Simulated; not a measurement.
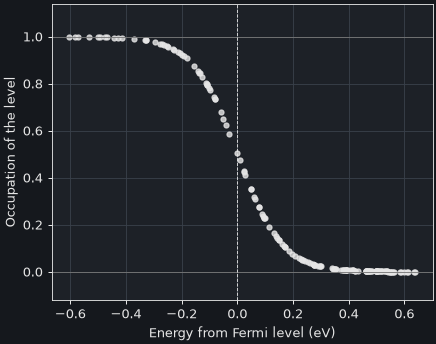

Occupations of the one-electron levels of the k mesh against their energy, from a run on TiPd, space group Pm-3m, 2 atoms in the cell, with the program.

> Which smearing scheme was used (Fermi-Dirac, Gaussian, Methfessel-Paxton or cold), and about what width?

Fermi-Dirac smearing with a width of 0.08 eV. The occupations stay between 0 and 1 and have long exponential tails; the slope at the Fermi level is 1/(4 × width).

Time and hardware: the run behind this (2 atoms in its input) took 30 s (wall time) on one thread of Arm Neoverse V2, with a peak memory of 0.46 GiB. The host was shared with other jobs. The program was a development build.
